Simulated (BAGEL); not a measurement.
# CH4O (methanol): HF/def2-SV(P) (DC, density fitting with svp-jkfit)

Aim: the energy difference between two shapes of CH4O (methanol) at HF/def2-SV(P) (DC, density fitting with svp-jkfit), from 2 runs. 

Program for the calculation: BAGEL 1.2.2.

5 further runs of the same task are left out: 2 that didn't finish, 3 set aside as unsound or not needed.

**Experimental background.**

From NIST CCCBDB, for the gas: dipole moment 1.7 D.

The results are compared with them further down.

### Step 1. The molecule

The species is CH4O (6 atoms), meant as a singlet with charge 0. As SMILES, `CO`. The coordinates come from a PBE0-D4/def2-TZVP relaxation.

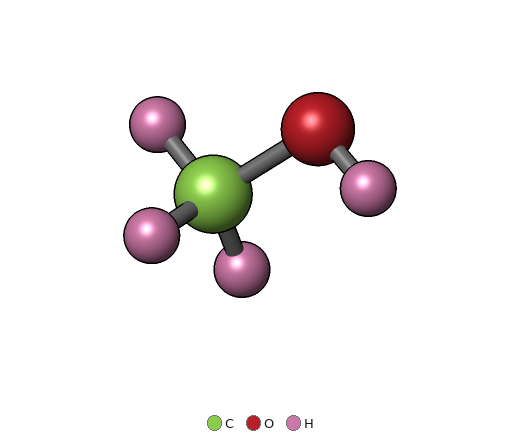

The structure, seen from a chosen angle (carbon green, oxygen red, hydrogen pink).

### Step 2. Energy and forces at HF/def2-SV(P) (DC, density fitting with svp-jkfit)

File hf.json:

```json
{ "bagel": [

{
  "title": "molecule",
  "basis": "def2-sv_p_.json",
  "df_basis": "svp-jkfit",
  "angstrom": "false",
  "finite_nucleus": "true",
  "geometry": [
    { "atom": "C", "xyz": [ -0.16705179, -0.39192920, -0.52099749 ] },
    { "atom": "O", "xyz": [ -0.31180481,  0.59809832,  1.94660688 ] },
    { "atom": "H", "xyz": [ -1.63404618, -1.83001078, -0.68200216 ] },
    { "atom": "H", "xyz": [  1.66069132, -1.29181678, -0.90555676 ] },
    { "atom": "H", "xyz": [ -0.51532831,  1.04766416, -1.97174024 ] },
    { "atom": "H", "xyz": [  0.96772875,  1.86799427,  2.13368977 ] }
  ]
},
{
  "title": "hf"
},
{
  "title": "force",
  "method": [
    {
      "title": "dhf",
      "gaunt": "false",
      "breit": "false"
    }
  ]
}

]}
```

The basis set def2-SV(P) is read from a file made from the Basis Set Exchange's data (not shown).

Started as:

```console
$ BAGEL_NUM_THREADS=1 BAGEL hf.json > hf.out
```

The log of the run:

```text
* using 1 threads per process

  ===============================================================
  ===============================================================

  *** Geometry ***

  { "atom" : "C", "xyz" : [     -0.167052,     -0.391929,     -0.520997 ] },
  { "atom" : "O", "xyz" : [     -0.311805,      0.598098,      1.946607 ] },
  { "atom" : "H", "xyz" : [     -1.634046,     -1.830011,     -0.682002 ] },
  { "atom" : "H", "xyz" : [      1.660691,     -1.291817,     -0.905557 ] },
  { "atom" : "H", "xyz" : [     -0.515328,      1.047664,     -1.971740 ] },
  { "atom" : "H", "xyz" : [      0.967729,      1.867994,      2.133690 ] },

  Number of auxiliary basis functions:      224

  Since a DF basis is specified, we compute 2- and 3-index integrals:
    o Being stored without compression. Storage requirement is 0.002 GB

  Number of basis functions:       36
  Number of electrons      :       18

    * METHOD: MOLECULE                             0.04

  *** RHF ***

  === Nuclear Repulsion ===
    40.4580026403

      * DIIS with orbital gradients will be used.

  === RHF iteration (def2-sv_p_.json) ===
      0       -114.81791441          0.03147755           0.00
      1       -114.90351866          0.01741796           0.00
      2       -114.93374204          0.00249853           0.00
      3       -114.93451952          0.00056373           0.00
      4       -114.93455739          0.00012195           0.00
      5       -114.93455966          0.00002845           0.00
      6       -114.93455986          0.00000574           0.00
      7       -114.93455986          0.00000115           0.00
      8       -114.93455986          0.00000042           0.00
      9       -114.93455986          0.00000013           0.00
     10       -114.93455986          0.00000003           0.00
     11       -114.93455986          0.00000001           0.00
    * SCF iteration converged.

    * Permanent dipole moment:
           (   -0.499295,    -0.217501,     0.536924) a.u.

    * METHOD: HF                                   0.07

  The gradients will be computed analytically.
  *** Geometry (Relativistic) ***

  *** Dirac HF ***

  === Nuclear Repulsion ===
    40.4580026403

      * DIIS with orbital gradients will be used.

  === Dirac RHF iteration (def2-sv_p_.json, RKB) ===
      0       -115.00428906          0.00006421           0.27
imaginary part of energy is nonzero!! Perhaps Fock is not Hermite for some reasons -1.03845788e-12
      1       -115.00429030          0.00001216           0.29
      2       -115.00429075          0.00000700           0.28
      3       -115.00429092          0.00000138           0.29
      4       -115.00429094          0.00000031           0.29
      5       -115.00429094          0.00000013           0.29
      6       -115.00429094          0.00000002           0.29
      7       -115.00429094          0.00000001           0.28
    * SCF iteration converged.

    * Permanent dipole moment: Dirac Hartree-Fock
           (   -0.497889,    -0.216918,     0.535344) a.u.

  * Nuclear energy gradient

    o Atom   0
        x          0.0035342399
        y         -0.0006048544
        z         -0.0085253246
    o Atom   1
        x         -0.0117049177
        y         -0.0048630530
        z          0.0130621592
    o Atom   2
        x         -0.0007298684
        y         -0.0006559609
        z          0.0000835554
    o Atom   3
        x          0.0006839457
        y         -0.0012457157
        z         -0.0013646458
    o Atom   4
        x         -0.0004508166
        y         -0.0000259796
        z         -0.0019188555
    o Atom   5
        x          0.0086674172
        y          0.0073955635
        z         -0.0013368888
  * Gradient computed with                              1.37

    * METHOD: FORCE                                4.10

  ===============================================================
```

Wall time 4.5 s (1 thread of Arm Neoverse V1, shared host); peak memory 0.2 GiB.

### Step 3. The distorted shape

File job.json:

```json
{ "bagel" : [

{
  "title" : "molecule",
  "basis" : "def2-sv_p_.json",
  "df_basis" : "svp-jkfit",
  "finite_nucleus" : true,
  "geometry" : [
    { "atom" : "C", "xyz" : [ -0.21571602, -0.41515015, -0.45028961 ] },
    { "atom" : "O", "xyz" : [ -0.28699460,  0.71566007,  2.08023319 ] },
    { "atom" : "H", "xyz" : [ -1.36589971, -1.66743008, -0.70092777 ] },
    { "atom" : "H", "xyz" : [  1.53384912, -1.64973469, -0.95037539 ] },
    { "atom" : "H", "xyz" : [ -0.63954379,  0.89409935, -2.18922504 ] },
    { "atom" : "H", "xyz" : [  0.96167218,  1.59291818,  2.15960169 ] }
  ]
},
{
  "title" : "hf"
},
{
  "title" : "force",
  "method" : [
    {
      "title" : "dhf",
      "gaunt" : false,
      "breit" : false
    }
  ]
}

]}
```

The basis set def2-SV(P) is read from a file made from the Basis Set Exchange's data (not shown).

Started as:

```console
$ BAGEL_NUM_THREADS=1 BAGEL job.json > job.out
```

The log of the run:

```text
* using 1 threads per process

  ===============================================================
  ===============================================================

  *** Geometry ***

  { "atom" : "C", "xyz" : [     -0.215716,     -0.415150,     -0.450290 ] },
  { "atom" : "O", "xyz" : [     -0.286995,      0.715660,      2.080233 ] },
  { "atom" : "H", "xyz" : [     -1.365900,     -1.667430,     -0.700928 ] },
  { "atom" : "H", "xyz" : [      1.533849,     -1.649735,     -0.950375 ] },
  { "atom" : "H", "xyz" : [     -0.639544,      0.894099,     -2.189225 ] },
  { "atom" : "H", "xyz" : [      0.961672,      1.592918,      2.159602 ] },

  Number of auxiliary basis functions:      224

  Since a DF basis is specified, we compute 2- and 3-index integrals:
    o Being stored without compression. Storage requirement is 0.002 GB

  Number of basis functions:       36
  Number of electrons      :       18

    * METHOD: MOLECULE                             0.04

  *** RHF ***

  === Nuclear Repulsion ===
    40.6192066933

      * DIIS with orbital gradients will be used.

  === RHF iteration (def2-sv_p_.json) ===
      0       -114.73496015          0.03122541           0.00
      1       -114.82305906          0.01687146           0.00
      2       -114.85150113          0.00244744           0.00
      3       -114.85225513          0.00061749           0.00
      4       -114.85230222          0.00012202           0.00
      5       -114.85230513          0.00003388           0.00
      6       -114.85230544          0.00000708           0.00
      7       -114.85230545          0.00000141           0.00
      8       -114.85230545          0.00000051           0.00
      9       -114.85230545          0.00000017           0.00
     10       -114.85230545          0.00000005           0.00
     11       -114.85230545          0.00000002           0.00
     12       -114.85230545          0.00000000           0.00
    * SCF iteration converged.

    * Permanent dipole moment:
           (   -0.449035,     0.006751,     0.595256) a.u.

    * METHOD: HF                                   0.07

  The gradients will be computed analytically.
  *** Geometry (Relativistic) ***

  *** Dirac HF ***

  === Nuclear Repulsion ===
    40.6192066933

      * DIIS with orbital gradients will be used.

  === Dirac RHF iteration (def2-sv_p_.json, RKB) ===
      0       -114.92213932          0.00006389           0.29
imaginary part of energy is nonzero!! Perhaps Fock is not Hermite for some reasons 1.276588827e-12
      1       -114.92214046          0.00001127           0.30
      2       -114.92214086          0.00000628           0.29
      3       -114.92214100          0.00000133           0.28
      4       -114.92214102          0.00000032           0.28
      5       -114.92214102          0.00000013           0.29
      6       -114.92214102          0.00000002           0.29
      7       -114.92214102          0.00000001           0.28
      8       -114.92214102          0.00000000           0.28
    * SCF iteration converged.

    * Permanent dipole moment: Dirac Hartree-Fock
           (   -0.447773,     0.006530,     0.592936) a.u.

  * Nuclear energy gradient

    o Atom   0
        x         -0.1564996611
        y         -0.1464076239
        z         -0.0018146691
    o Atom   1
        x          0.2051755342
        y          0.1760803092
        z          0.0818222752
    o Atom   2
        x          0.1664880089
        y          0.1518275378
        z          0.0051130440
    o Atom   3
        x          0.0134203171
        y         -0.0387863767
        z         -0.0190681714
    o Atom   4
        x         -0.0169542356
        y          0.0107030428
        z         -0.0441873802
    o Atom   5
        x         -0.2116299634
        y         -0.1534168892
        z         -0.0218650985
  * Gradient computed with                              1.37

    * METHOD: FORCE                                4.41

  ===============================================================
```

Run time: 4.8 s. Hardware: 1 thread of Arm Neoverse V1, shared host; peak memory 0.2 GiB.

### Step 4. What came out

At HF/def2-SV(P) (DC, density fitting with svp-jkfit):

| quantity | value |
| --- | --- |
| first shape: total energy | -115.00429 Eh |
| first shape: dipole moment | 1.94 D |
| first shape: largest force on an atom | 0.936 eV/Å |
| distorted shape: total energy | -114.92214 Eh |
| distorted shape: dipole moment | 1.89 D |
| distorted shape: largest force on an atom | 14.526 eV/Å |
| energy change with the atoms displaced | 2.235 eV |

With the atoms displaced the energy rises by 2.24 eV (216 kJ/mol). The first shape isn't relaxed at this level, so the change isn't measured from a minimum. The largest force (first shape) is 0.94 eV/Å: the shape isn't a stationary point for this species at this level. The measured dipole moment is 1.70 D (NIST CCCBDB); the computed value is 0.24 D (14 %) too high.
